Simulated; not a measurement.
## Run report: Sc³⁺, atomic calculation

The Sc³⁺ ion in the configuration [Ne] 3s2 3p5 3d1 (3p1/2: 2, 3p3/2: 3, 3d3/2: 1). Computed at this level: Dirac Kohn-Sham, PBE, spin-unpolarised, spherical densities, finite nucleus (the in-house radial solver).

## Input
```
Z 21
configuration [Ne] 3s2 3p2 3p3 3d1 3d0
relativity Dirac
functional pbe,pbe
spin unpolarised
j_filling energy
nucleus finite rms 3.5459 fm
c 137.035999084
```

Energies in input and log are in hartree, lengths in bohr (the nuclear radius in fm).

## Output
```
1s1/2   1   2.0000        -162.93746055
2s1/2   1   2.0000         -18.73754498
2p1/2   1   2.0000         -15.69517204
2p3/2   1   4.0000         -15.52415794
3s1/2   1   2.0000          -3.22351326
3p1/2   1   2.0000          -2.43313608
3p3/2   1   3.0000          -2.41292638
3d3/2   1   1.0000          -1.22667546
3d5/2   1   0.0000          -1.22492414
Etot -761.2419091756958
Ekin 768.0188979179097
Encl -1787.1208610928204
Eh 295.795463213576
Exc -37.93540921436117
err 2.5701065343759935e-09
it 14
```

## Orbitals

| orbital | occupation | energy (eV) | ⟨r⟩ (bohr) | outer maximum (bohr) |
| --- | --- | --- | --- | --- |
| 1s | 2 | −4433.8 | 0.07304 | 0.0478 |
| 2s | 2 | −509.875 | 0.3431 | 0.283 |
| 2p1/2 | 2 | −427.087 | 0.3055 | 0.231 |
| 2p3/2 | 4 | −422.434 | 0.3081 | 0.233 |
| 3s | 2 | −87.716 | 1.052 | 0.919 |
| 3p1/2 | 2 | −66.209 | 1.119 | 0.950 |
| 3p3/2 | 3 | −65.659 | 1.125 | 0.955 |
| 3d3/2 | 1 | −33.380 | 1.340 | 0.999 |
| 3d5/2 | 0 | −33.332 | 1.342 | 1.00 |

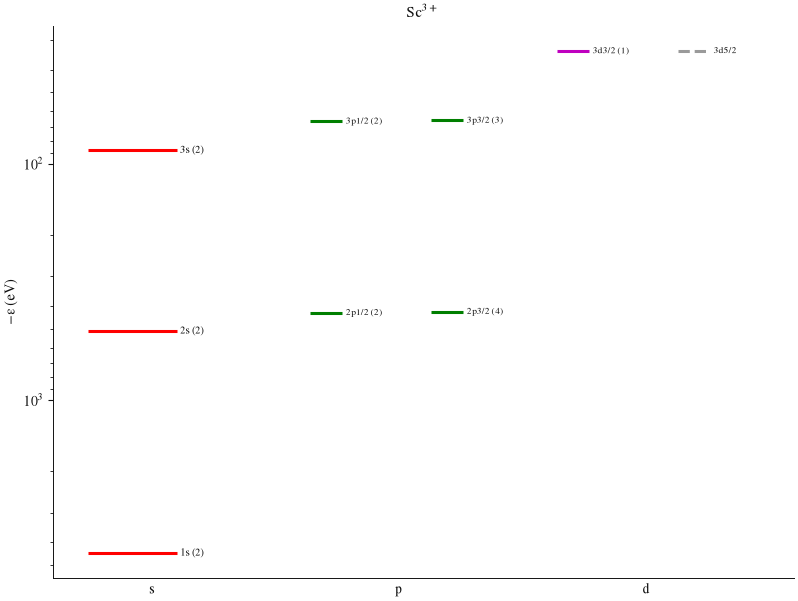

**Figure 1.** The occupied levels and a few empty ones, on a logarithmic scale of binding energy, are drawn by angular momentum (occupations in brackets, the lower j at the left of each column, empty levels dashed). The highest occupied level is 3d3/2 at −33.4 eV. The highest 6 occupied levels, from the top down, are 3d3/2 (−33.4 eV), 3p3/2 (−65.7 eV), 3p1/2 (−66.2 eV), 3s (−87.7 eV), 2p3/2 (−422.4 eV), 2p1/2 (−427.1 eV). The lowest empty level drawn is 3d5/2 at −33.3 eV. Spin-orbit splittings: 3d 0.0477 eV, 3p 0.550 eV, 2p 4.65 eV.

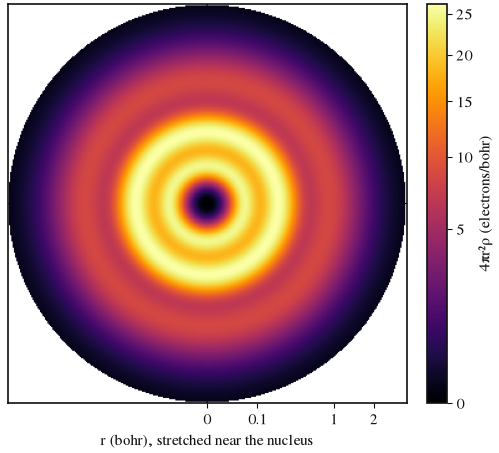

**Figure 2.** The radial density 4πr²ρ as a disc about the nucleus, with the radius drawn as r to the power 0.4. There are 3 maxima, at r = 0.0502, 0.239 and 0.917 bohr, parted by minima at 0.115 and 0.619 bohr, inside which lie 2.1 and 10.4 electrons.

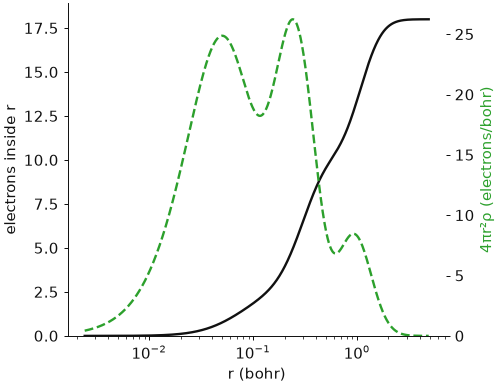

**Figure 3.** The number of electrons inside radius r (solid) and the radial density 4πr²ρ (dashed). The count levels off at 18 electrons. Half of them lie within 0.445 bohr, 90 % within 1.43 bohr and 99 % within 2.29 bohr. The radial density has minima at 0.115 and 0.619 bohr, where the count stands at 2.1 and 10.4; these part the shells that the density resolves.

## Key numbers

```
                       quantity                      value
                        outcome                  converged
                   total energy        −761.241909 hartree
                 kinetic energy         768.018898 hartree
        electron–nucleus energy         −1787.1209 hartree
                 Hartree energy         295.795463 hartree
    exchange–correlation energy         −37.935409 hartree
radius at density 0.001 e/bohr³                  2.86 bohr
                 SCF iterations                         14
                       hardware  1 CPU thread, shared host
```

Timing: the run behind this took 0.1 s of wall time on one thread (processor not recorded).
